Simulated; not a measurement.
# FeO (Fm-3m): the volume at zero pressure

Where does the pressure of FeO (Fm-3m) vanish?

The COD entry's cell or inner coordinates are ideal or old and differ from later refinements, so a difference from it is no clean test against experiment.

Program: an electronic-structure code. Level of theory: DFT PBE+U (U_eff = 4 eV on Fe 3d), scalar-relativistic, plane waves, PAW. These are calculated values, not measurements.

### 1 The system as given

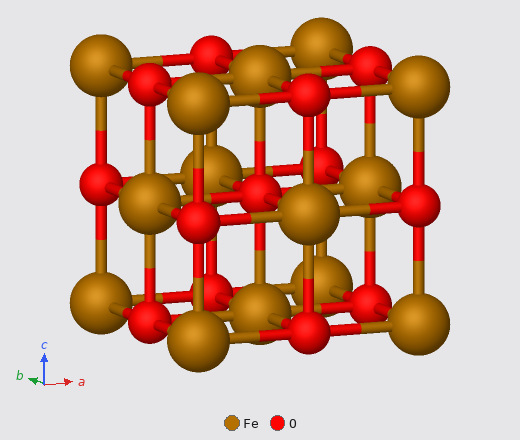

The starting structure, seen slightly off an axis (iron orange, oxygen red). Atoms on the faces are drawn again on the opposite ones. The cell drawn here is the conventional one.

Structure file:

```cif
data_structure
_symmetry_space_group_name_H-M 'Fm-3m'
_symmetry_Int_Tables_number 225
_cell_length_a 4.3108
_cell_length_b 4.3108
_cell_length_c 4.3108
_cell_angle_alpha 90.000
_cell_angle_beta 90.000
_cell_angle_gamma 90.000
_cell_volume 80.11
loop_
_atom_site_label
_atom_site_type_symbol
_atom_site_symmetry_multiplicity
_atom_site_Wyckoff_symbol
_atom_site_fract_x
_atom_site_fract_y
_atom_site_fract_z
_atom_site_occupancy
Fe1 Fe 4 a 0.00000 0.00000 0.00000 1
O1 O 4 b 0.50000 0.00000 0.00000 1
```

Starting moments: Fe 4.00 μB.

### 2 First run, at the start cell

Contents of input.yaml:

```yaml
crystal:
  lattice:
    - [0.0, 2.1554, 2.1554]
    - [2.1554, 0.0, 2.1554]
    - [2.1554, 2.1554, 0.0]
  atoms:
    - { symbol: Fe, position: [0.0, 0.0, 0.0], spin: 4.0 }
    - { symbol: O, position: [0.5, 0.5, 0.5] }
basis:
  ecutwfc: 420
  ecutrho_ratio: 4
kpoints:
  mp_grid: { grid: [6, 6, 6] }
hamiltonian:
  xc: pbe
  hubbard: { sites: [{ species: Fe, l: d, u_eff: 4.0 }] }
scf:
  occupations: { method: gaussian, width: 0.05 }
output:
  forces: true
  stress: true
  eigenvalues: true
  populations: true
  hubbard: { sites: [{ species: Fe, l: d }] }
magnetization:
  spin_polarized: true
```

Started as:

```sh
dft run input.yaml --threads 1 --pin off --max-ram 2560MiB --backend cpu --events-out ev --progress --plain --runs-dir out
```

The program printed, shortened:

```text
Warning: RAYON_NUM_THREADS=1 ignored (pool sized by the plan → 1); use --threads N
Fe: projections on atomic orbitals take those of the free atom [Ne] 3s2 3p6 3d6 4s2, of charge +0.00 (hamiltonian.pseudopotentials.projection_atoms); the dataset's partial waves leave at most 1.1e-6 of an orbital's norm unspanned inside its sphere
O: projections on atomic orbitals take those of the free atom [He] 2s2 2p4, of charge +0.00 (hamiltonian.pseudopotentials.projection_atoms); the dataset's partial waves leave at most 1.9e-8 of an orbital's norm unspanned inside its sphere
[...]
Pseudopotentials: kind: paw
Pseudopotential: Fe, paw, valence charge 16, recommended cutoff 420 eV (normal), Fe.paw
Pseudopotential: O, paw, valence charge 6, recommended cutoff 420 eV (normal), O.paw
Functional definition: PBE
[...]
Crystal: 2 atoms, lattice volume = 20.027 Å³
Basis set: ecut = 420 eV, 387 PW (Γ), exchange–correlation on 48×48×48 points (8 copies of the dense FFT grid, shifted against one another)
Bands: 17, of which v1, the nominal top of the filled ones, is band 11 counted from 1 (10 counted from 0)
Symmetry: 48 space group operations
Space group: Fm-3m (ITA 225), of the structure as read, at distance tolerance 2.7e-5 Å
Magnetic group: BNS 225.116 (UNI 1618), of the structure as read, at distance tolerance 2.7e-5 Å
k-points: 16 of 216
[...]
Starting moments: Σ|m| = 4 μB on 1 of 2 sites
[...]
Spin contamination: 0.0053 ħ² per cell (⟨S²⟩ above its minimum at these occupations)
Per-site moments (μB) at R_I (Å): [(3.4827898012783787, 0.8891025000000001), (0.20896240834504765, 0.8891025000000001)]
Free energy (F): -5045.955759 eV
[...]
E sigma→0 (E₀):  -5045.955759 eV
Fermi energy:    14.189444 eV
[...]
--- Forces (eV/Å), atoms counted from 1 ---
  atom   1  Fe     0.00000000     0.00000000    -0.00000000
  atom   2  O      0.00000000    -0.00000000    -0.00000000
[...]
--- Stress (GPa, compression-positive) ---
       11.778053      -2.412481      -2.412481
       -2.412481      11.778053      -2.412481
       -2.412481      -2.412481      11.778053
  P = ⅓ Tr σ = 11.7781 GPa (117.781 kbar)
--- Band table (eV; the first three rows and the last of 64) ---
  k-point 0 ↑: bands = ["-75.3354", "-41.9000", "-41.9000", "-40.2746", "-5.8675", "8.1083", "8.1083", "8.9825", "8.9825", "9.7332", "11.0991", "11.1188", "11.1188", "14.6734", "29.6986", "31.3770", "31.3770"]
[...]
Occupation matrices written to <dir>
--- Löwdin populations: 2 sites ---
  site symbol       q [e]    m [muB]
     0     Fe     14.7943     3.7060
     1      O      7.0817     0.2853
  spilling = 0.005636 (of n_electrons = 22.000000)
--- Occupation matrices: 1 shell (run DFT+U table (all-electron-ortho-atomic); ε = 1.48e-2) ---
  Fe0 d_3D: site group Oh (m-3m)
  Fe0 d_3D up     Tr n = 4.9877  λ = 0.996 0.996 0.998 0.999 0.999  [5× z2 0.20 (T2g 0.60) T2g(0.60)]
  Fe0 d_3D dn     Tr n = 1.2806  λ = 0.047 0.047 0.110 0.110 0.967  [2× xz 0.33 (T2g 0.99) T2g(0.99) | 2× z2 0.49 (Eg 0.99) Eg(0.99) | xz 0.33 (T2g 1.00) T2g(1.00)]
  Tr n, λ and their labels are of the run-group-symmetrised matrices; stabiliser: 12 of 96 elements of G0×{1,Θ} (closed), max defect 2.6e-15 at τ = 3.1e-3
```

Wall time 17 s (1 thread of Intel Xeon Platinum 8488C (Sapphire Rapids), shared host); peak memory 0.5 GiB.

Read off: volume 10.013 Å³/atom, pressure 11.78 GPa, gap on the mesh 0.97 eV, moments in the atoms' spheres Fe 3.48; O 0.21 μB.

### 3 The same volume, run 2

Edit input.yaml of step 2 so:

```diff
@@ -12,3 +12,3 @@
 kpoints:
-  mp_grid: { grid: [6, 6, 6] }
+  mp_grid: { grid: [10, 10, 10] }
 hamiltonian:
@@ -18,2 +18,3 @@
   occupations: { method: gaussian, width: 0.05 }
+  lower_state_search: "off"
 output:
@@ -26 +27,7 @@
   spin_polarized: true
+checkpoint:
+  read: start.run
+  write: ck
+  compress: false
+  write_wavefunctions: false
+  write_every: 100000
```

start.run holds the state that an earlier run reached from these same starting moments.

Started as:

```sh
dft run input.yaml --threads 1 --pin off --max-ram 2560MiB --backend cpu --events-out ev --progress --plain --runs-dir out
```

The program printed:

```text
checkpoint.read: the saved state is not known to keep all of this run's symmetry; the run is made under 12 of its 48 symmetry operations, on 116 k-points of its mesh in the place of 47
Warning: RAYON_NUM_THREADS=1 ignored (pool sized by the plan → 1); use --threads N
Fe: projections on atomic orbitals take those of the free atom [Ne] 3s2 3p6 3d6 4s2, of charge +0.00 (hamiltonian.pseudopotentials.projection_atoms); the dataset's partial waves leave at most 1.1e-6 of an orbital's norm unspanned inside its sphere
O: projections on atomic orbitals take those of the free atom [He] 2s2 2p4, of charge +0.00 (hamiltonian.pseudopotentials.projection_atoms); the dataset's partial waves leave at most 1.9e-8 of an orbital's norm unspanned inside its sphere
Engine: dft, x86_64-unknown-linux-gnu
[... 4 set-up lines as earlier in the session ...]
  parameter kappa = 0.804
  parameter beta = 0.06672455060314922
  exchange = pbe_x(kappa = kappa, mu = beta*pi^2/3)
  correlation = pbe_c(beta = beta)
Crystal: 2 atoms, lattice volume = 20.027 Å³
Basis set: ecut = 420 eV, 387 PW (Γ), exchange–correlation on 48×48×48 points (8 copies of the dense FFT grid, shifted against one another)
Bands: 17, of which v1, the nominal top of the filled ones, is band 11 counted from 1 (10 counted from 0)
Symmetry: 12 space group operations
k-points: 116 of 1000
Non-local potential: Fe, projectors of the file, l = 0: 3, l = 1: 2, l = 2: 3, l = 3: 1
Non-local potential: O, projectors of the file, l = 0: 2, l = 1: 2, l = 2: 1
PAW form: soft (Blöchl's): semilocal exchange-correlation on the pseudo side does not see the compensation charge
PAW one-centre angular grid: Fe, 590 points (default); XC on 64 Gauss nodes
PAW one-centre angular grid: O, 110 points (default); XC on 64 Gauss nodes
Initial density: read from a saved state, or passed on in memory by an earlier SCF of this step, an earlier step, the calling program or the single point that the run made first
Stability of the state it starts from, as read at its close in the collinear treatment: not read negative (lowest Ritz value 0.71 of the free energy's curvature over one without interaction, by its minimisation under the symmetry group of the SCF that read it); nothing settles its magnetic order
Starting moments: Σ|m| = 4 μB on 1 of 2 sites; this step starts from the density that it was given
Initial wavefunctions: pseudopotential atomic-orbital guess
Functional: x = pbe(κ = 0.804, μ = 0.2195149727645171), c = pbe(β = 0.06672455060314922)
iter 1 solved again at ethr=4.31e-9 eV; its pass at ethr=3.10e-3 eV (dr2=9.49e-7 eV) is discarded
SCF iter   1: F=—  HF=-5045.956291 eV  |F-HF|=—  |Δ(HF+E_count)|=         —  Δρ=6.30e-5 (↑6.30e-5 ↓1.24e-5)  dr2=9.08e-7  dr2_m=1.47e-7  M=4.000 μB ∫|m|=4.005 μB  β_m=0.30  ethr=4.31e-9  ⟨swp⟩=3.0  Hψ=28564  notcnv=0
preconditioner: auto → none  [insulator: Δε(μ)=0.971 eV  Ē_g=14.766 eV  σ=0.050 eV  W_gap=1.00  n_scr=8 (ndim 8)  ℏωp=31.0 eV  f_vac=0.000  D(μ)=0.00/eV (n_scr^D=0)  ε∞_Penn≈5.4]
SCF iter   2: F=—  HF=-5045.956291 eV  |F-HF|=—  |Δ(HF+E_count)|=   1.29e-7  Δρ=2.81e-5 (↑2.81e-5 ↓2.81e-5)  dr2=8.54e-8  dr2_m=1.10e-7  M=4.000 μB ∫|m|=4.005 μB  β_m=0.34  ethr=4.55e-10  ⟨swp⟩=3.6  Hψ=15767  notcnv=0
iter 3 did not close the SCF: its close was put off for a magnetic moment that had not settled (scf_convergence_deferred on its scf_iter line)
SCF iter   3: F=-5045.956291 eV  HF=-5045.956291 eV  |F-HF|=6.07e-8  |Δ(HF+E_count)|=   5.79e-8  Δρ=1.99e-5 (↑1.99e-5 ↓1.93e-5)  dr2=1.76e-8  dr2_m=6.12e-8  M=4.000 μB ∫|m|=4.005 μB  β_m=0.59  ethr=3.88e-10  ⟨swp⟩=3.7  Hψ=12281  notcnv=0
SCF iter   4: F=-5045.956291 eV  HF=-5045.956291 eV  |F-HF|=1.15e-8  |Δ(HF+E_count)|=   7.91e-8  Δρ=9.10e-6 (↑9.10e-6 ↓8.82e-6)  dr2=1.64e-8  dr2_m=9.00e-9  M=4.000 μB ∫|m|=4.005 μB  ethr=8.02e-11  ⟨swp⟩=2.0  Hψ=11576  notcnv=0
SCF 1 converged in 4 iterations: F = -5045.956291 eV  dr2 = 1.64e-8
SCF converged after 4 iterations
Magnetization: 4.0000 μB (13.0000 up, 9.0000 down)
Absolute magnetization: 4.0053 μB (∫|ρ↑−ρ↓|, with the PAW one-centre terms)
Spin contamination: 0.0053 ħ² per cell (⟨S²⟩ above its minimum at these occupations)
Per-site moments (μB) at R_I (Å): [(3.4827978984411763, 0.8891025000000001), (0.20860105195266984, 0.8891025000000001)]
Free energy (F): -5045.956291 eV
Harris-Foulkes:  -5045.956291 eV  (|F-HF|=1.15e-8)
Internal energy: -5045.956291 eV  (E = F + TS)
E sigma→0 (E₀):  -5045.956291 eV
Fermi energy:    14.188827 eV
--- Per-component energies (eV) ---
  E_band       = -275.935031
  E_kinetic    = 515.422741
  E_local      = -2601.335848  (includes V_loc(G=0)·N_el)
  E_nonlocal   = 281.374884
  E_hartree    = 1061.985305
  E_xc         = -188.124150
  E_vxc        = -241.214363  (∫ρ·V_xc dr)
  E_hubbard    = 0.657765  (on-site DFT+U / exact-exchange correction)
  E_vhub       = -11.220947  (the Hubbard potential's part of the band-sum identity)
  E_paw        = -1530.483806  (= ΣΔE_a)
  E_vpaw       = -342.943139  (= ΣTr[D̂ρ^β])
  E_aug_tail   = 0.003430  (compensation charges beyond the density's cutoff)
  E_ewald      = -2585.456612
  E_smearing   = -0.000000  (= −TS)
  E_closure    = -0.000000  (closes the sum)
  Σ components = -5045.956291   (vs F -5045.956291, Δ=0.00e0)
--- Forces (eV/Å), atoms counted from 1 ---
  atom   1  Fe    -0.00000000    -0.00000000    -0.00000000
  atom   2  O      0.00000000    -0.00000000     0.00000000
  max |Σ_I F_I| component: 1.53e-29 eV/Å
--- Stress (GPa, compression-positive) ---
       11.788781      -2.413499      -2.413499
       -2.413499      11.788781      -2.413499
       -2.413499      -2.413499      11.788781
  P = ⅓ Tr σ = 11.7888 GPa (117.888 kbar)
--- Band table (eV; the first three rows and the last of 232) ---
  k-point 0 ↑: bands = ["-75.3355", "-41.9001", "-41.9001", "-40.2746", "-5.8682", "8.1081", "8.1081", "8.9825", "8.9825", "9.7331", "11.0983", "11.1180", "11.1180", "14.6727", "29.6977", "31.3766", "31.3766"]
  k-point 1 ↑: bands = ["-75.3350", "-41.9046", "-41.9008", "-40.2758", "-5.7656", "7.9264", "8.1767", "8.6310", "8.6929", "9.7273", "10.6444", "11.5058", "11.5157", "15.3987", "28.2060", "31.0017", "31.4704"]
  k-point 2 ↑: bands = ["-75.3336", "-41.9164", "-41.9025", "-40.2789", "-5.4846", "7.3199", "7.9964", "8.0266", "8.3620", "9.7645", "10.2614", "12.2654", "12.2749", "16.7464", "26.0359", "29.7409", "30.2658"]
  k-point 115 ↓: bands = ["-71.0584", "-37.4149", "-37.4149", "-36.8016", "-4.2515", "6.3046", "9.9396", "9.9396", "13.5255", "17.0160", "17.0160", "18.7763", "18.7763", "19.3457", "24.2624", "28.2175", "28.2175"]
Occupation matrices written to <dir>
--- Löwdin populations: 2 sites ---
  site symbol       q [e]    m [muB]
     0     Fe     14.7943     3.7062
     1      O      7.0816     0.2850
  spilling = 0.005638 (of n_electrons = 22.000000)
--- Occupation matrices: 1 shell (run DFT+U table (all-electron-ortho-atomic); ε = 1.78e-3) ---
  Fe0 d_3D: site group Oh (m-3m)
  Fe0 d_3D up     Tr n = 4.9877  λ = 0.996 0.996 0.998 0.999 0.999  [2× z2 0.50 (Eg 1.00) Eg(1.00) | 3× xz 0.33 (T2g 1.00) T2g(1.00)]
  Fe0 d_3D dn     Tr n = 1.2805  λ = 0.046 0.046 0.110 0.110 0.967  [2× xz 0.33 (T2g 0.99) T2g(0.99) | 2× z2 0.49 (Eg 0.99) Eg(0.99) | xz 0.33 (T2g 1.00) T2g(1.00)]
  Tr n, λ and their labels are of the run-group-symmetrised matrices; stabiliser: 12 of 96 elements of G0×{1,Θ} (closed), max defect 2.6e-15 at τ = 3.8e-4
```

Wall time 6.9 s (1 thread of Intel Xeon Platinum 8488C (Sapphire Rapids), shared host); peak memory 0.45 GiB.

This gives: volume 10.013 Å³/atom, pressure 11.79 GPa, gap on the mesh 0.97 eV, moments in the atoms' spheres Fe 3.48; O 0.21 μB.

(Part 1 of 2 ends here.)
